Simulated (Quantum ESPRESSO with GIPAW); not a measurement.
# K2NaYF6: NMR parameters from first principles

Wanted: NMR shieldings for each site of K2NaYF6.

Program: Quantum ESPRESSO with GIPAW 8.0dev (patched build). Level of theory: DFT, PBEsol, plane-wave PAW (pslibrary 1.0.0 recipes), scalar-relativistic, GIPAW; a patched development version of the program. Results are calculated unless marked as measured.

### 1. The starting structure

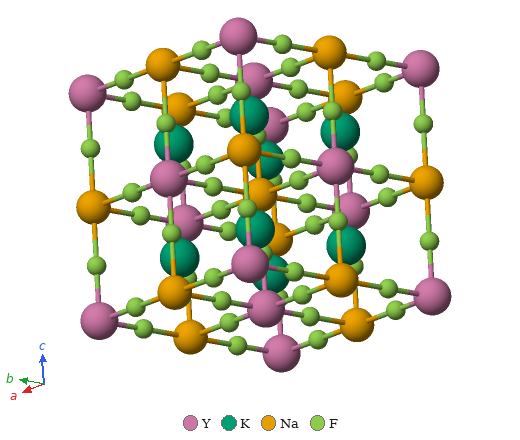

The cell as given, from a free direction (yttrium pink, potassium teal, sodium orange, fluorine green). This picture shows the conventional cell, with its axes. Some periodic images of atoms are drawn too.

Coordinates:

```cif
data_structure
_symmetry_space_group_name_H-M 'P 1'
_symmetry_Int_Tables_number 1
_cell_length_a 6.3050
_cell_length_b 6.3050
_cell_length_c 6.3050
_cell_angle_alpha 60.000
_cell_angle_beta 60.000
_cell_angle_gamma 60.000
_cell_volume 177.23
loop_
_atom_site_label
_atom_site_type_symbol
_atom_site_fract_x
_atom_site_fract_y
_atom_site_fract_z
_atom_site_occupancy
Y1 Y 0.00000 0.00000 0.00000 1
K2 K 0.25000 0.25000 0.25000 1
K3 K 0.75000 0.75000 0.75000 1
Na4 Na 0.50000 0.50000 0.50000 1
F5 F 0.75779 0.75779 0.24221 1
F6 F 0.75779 0.24221 0.75779 1
F7 F 0.24221 0.75779 0.24221 1
F8 F 0.24221 0.75779 0.75779 1
F9 F 0.24221 0.24221 0.75779 1
F10 F 0.75779 0.24221 0.24221 1
```

The cell is a computed entry of the Materials Project; it need not be the form that is stable at ambient conditions.

This structure had its atoms relaxed beforehand (DFT, PBEsol, plane-wave PAW (pslibrary 1.0.0 recipes), Quantum ESPRESSO with GIPAW), starting from the database entry, since shieldings follow bond lengths closely.

### 2. Ground state

The shielding is a linear response of the occupied states, which this run provides. It is converged far beyond what an energy needs, since the response uses the wavefunctions themselves. No empty states are asked for: the response is solved without them. The mesh has a spacing of 0.41 Å⁻¹ at most. The PAW files were made with ld1.x from the pslibrary 1.0.0 recipes, with GIPAW reconstruction switched on (the recipe of F slightly mended, as the packaged one fails to give a sound file).

Contents of run_scf.py:

```python
from ase import Atoms
from ase.calculators.espresso import Espresso, EspressoProfile

atoms = Atoms(
    ['Y', 'K', 'K', 'Na', 'F', 'F', 'F', 'F', 'F', 'F'],
    cell=[
        [0.00000000, 4.45828600, 4.45828600],
        [4.45828600, 0.00000000, 4.45828600],
        [4.45828600, 4.45828600, 0.00000000],
    ],
    scaled_positions=[
        [0.00000000, -0.00000000, 0.00000000],
        [0.25000000, 0.25000000, 0.25000000],
        [0.75000000, 0.75000000, 0.75000000],
        [0.50000000, 0.50000000, 0.50000000],
        [0.75779458, 0.75779458, 0.24220542],
        [0.75779458, 0.24220542, 0.75779458],
        [0.24220542, 0.75779458, 0.24220542],
        [0.24220542, 0.75779458, 0.75779458],
        [0.24220542, 0.24220542, 0.75779458],
        [0.75779458, 0.24220542, 0.24220542],
    ],
    pbc=True,
)
atoms.calc = Espresso(
    profile=EspressoProfile(command='mpirun -np 4 pw.x -nk 4', pseudo_dir='./'),
    pseudopotentials={
        'Y': 'Y.pbesol-spn-kjpaw_psl.1.0.0-gipaw.UPF',
        'K': 'K.pbesol-spn-kjpaw_psl.1.0.0-gipaw.UPF',
        'Na': 'Na.pbesol-spn-kjpaw_psl.1.0.0-gipaw.UPF',
        'F': 'F.pbesol-n-kjpaw_psl.1.0.0-gipaw.UPF',
    },
    input_data={
        'control': {'calculation': 'scf', 'prefix': 'x', 'outdir': './tmp/'},
        'system': {'ecutwfc': 75, 'ecutrho': 450, 'nbnd': 40},
        'electrons': {'conv_thr': 1.0e-10, 'mixing_beta': 0.7, 'electron_maxstep': 100},
    },
    kpts=(3, 3, 3),
    koffset=(0, 0, 0),
)
print('energy', atoms.get_potential_energy(), 'eV')
```

ASE writes espresso.pwi from it and starts pw.x, whose log goes to espresso.pwo.

Contents of espresso.pwi:

```
&CONTROL
   calculation      = 'scf'
   outdir           = './tmp/'
   prefix           = 'x'
   pseudo_dir       = './'
/
&SYSTEM
   nbnd             = 40
   ecutwfc          = 75
   ecutrho          = 450
   ntyp             = 4
   nat              = 10
   ibrav            = 0
/
&ELECTRONS
   electron_maxstep = 100
   conv_thr         = 1e-10
   mixing_beta      = 0.7
/
&IONS
/
&CELL
/
&FCP
/
&RISM
/
ATOMIC_SPECIES
Y 88.90584 Y.pbesol-spn-kjpaw_psl.1.0.0-gipaw.UPF
K 39.0983 K.pbesol-spn-kjpaw_psl.1.0.0-gipaw.UPF
Na 22.98976928 Na.pbesol-spn-kjpaw_psl.1.0.0-gipaw.UPF
F 18.998403163 F.pbesol-n-kjpaw_psl.1.0.0-gipaw.UPF

K_POINTS automatic
3 3 3  0 0 0

CELL_PARAMETERS angstrom
0.00000000000000 4.45828600000000 4.45828600000000
4.45828600000000 0.00000000000000 4.45828600000000
4.45828600000000 4.45828600000000 0.00000000000000

ATOMIC_POSITIONS angstrom
Y 0.0000000000 0.0000000000 0.0000000000  
K 2.2291430000 2.2291430000 2.2291430000  
K 6.6874290000 6.6874290000 6.6874290000  
Na 4.4582860000 4.4582860000 4.4582860000  
F 4.4582860000 4.4582860000 6.7569299338  
F 4.4582860000 6.7569299338 4.4582860000  
F 4.4582860000 2.1596420662 4.4582860000  
F 6.7569299338 4.4582860000 4.4582860000  
F 4.4582860000 4.4582860000 2.1596420662  
F 2.1596420662 4.4582860000 4.4582860000
```

On the command line:

```bash
$ python run_scf.py
```

The program printed:

```text
Warning: card &CELL ignored
Warning: card &FCP ignored
Warning: card &RISM ignored

     using ibrav=0 with symmetry is DISCOURAGED, use correct ibrav instead

     bravais-lattice index     =            0
     lattice parameter (alat)  =      11.9147  a.u.
     unit-cell volume          =    1195.9978 (a.u.)^3
     number of atoms/cell      =           10
     number of atomic types    =            4
     number of electrons       =        80.00
     number of Kohn-Sham states=           40
     kinetic-energy cutoff     =      75.0000  Ry
     charge density cutoff     =     450.0000  Ry
     scf convergence threshold =      1.0E-10
     mixing beta               =       0.7000
     number of iterations used =            8  plain     mixing
     Exchange-correlation= SLA-PW-PSX-PSC
                           (   1   4  10   8   0   0   0)
[...]
Y                11.00    88.90584     Y ( 1.00)
     K                 9.00    39.09830     K ( 1.00)
     Na                9.00    22.98977     Na( 1.00)
     F                 7.00    18.99840     F ( 1.00)

     48 Sym. Ops., with inversion, found
[...]
number of k points=     4
[...]
Dense  grid:   192905 G-vectors     FFT dimensions: (  81,  81,  81)

     Smooth grid:   105083 G-vectors     FFT dimensions: (  72,  72,  72)

     Initial potential from superposition of free atoms

     starting charge      79.9527, renormalised to      80.0000
     Starting wfcs are   58 randomized atomic wfcs

     Self-consistent Calculation

     iteration #  1     ecut=    75.00 Ry     beta= 0.70
     Davidson diagonalization with overlap
     ethr =  1.00E-02,  avg # of iterations =  1.0

     total energy              =    -963.23623292 Ry
     estimated scf accuracy    <       1.32970735 Ry

     iteration #  2     ecut=    75.00 Ry     beta= 0.70
     Davidson diagonalization with overlap
     ethr =  1.66E-03,  avg # of iterations =  4.2

     total energy              =    -963.49213994 Ry
     estimated scf accuracy    <       2.01074036 Ry

     iteration #  3     ecut=    75.00 Ry     beta= 0.70
     Davidson diagonalization with overlap
     ethr =  1.66E-03,  avg # of iterations =  3.8

     total energy              =    -963.88854912 Ry
     estimated scf accuracy    <       0.00876654 Ry

[...]
total energy              =    -963.89593943 Ry
[...]
iteration # 12     ecut=    75.00 Ry     beta= 0.70
     Davidson diagonalization with overlap
     ethr =  3.33E-12,  avg # of iterations =  5.0

     total energy              =    -963.89593943 Ry
     estimated scf accuracy    <          1.8E-10 Ry

     iteration # 13     ecut=    75.00 Ry     beta= 0.70
     Davidson diagonalization with overlap
     ethr =  2.24E-13,  avg # of iterations =  4.8

     End of self-consistent calculation
     [one-electron energies left out]

!    total energy              =    -963.89593943 Ry
     total all-electron energy =    -10692.827072 Ry
     estimated scf accuracy    <          4.4E-12 Ry

     The total energy is the sum of the following terms:
     one-electron contribution =    -305.66063091 Ry
     hartree contribution      =     193.06787087 Ry
     xc contribution           =    -111.51061141 Ry
     ewald contribution        =    -356.34025819 Ry
     one-center paw contrib.   =    -383.45230978 Ry

     convergence has been achieved in  13 iterations
[...]
JOB DONE.
```

It took 48 s on 4 MPI ranks of Arm Neoverse V1, shared host; peak memory 1.5 GiB.

It converged in 13 cycles to an estimated accuracy of 4e-12 Ry, on 4 irreducible k-points.

(Part 1 of 2 ends here.)

[Banner, clock, file and message-heading lines were taken out of the pw.x and gipaw.x logs.]

[Logs are printed without paths, hosts, clocks, repeated set-up lines and the standing remarks that a program may print on its own settings, such as how far it seeks lower states.]

[Hosts, paths, dates, database ids (printed as entryN), source tags and the programs' standing remarks are cut or masked in the printed files.]

[Where no reference line passes its bar on scatter, no shift is given, so a measured shift of this compound may stand uncompared.]
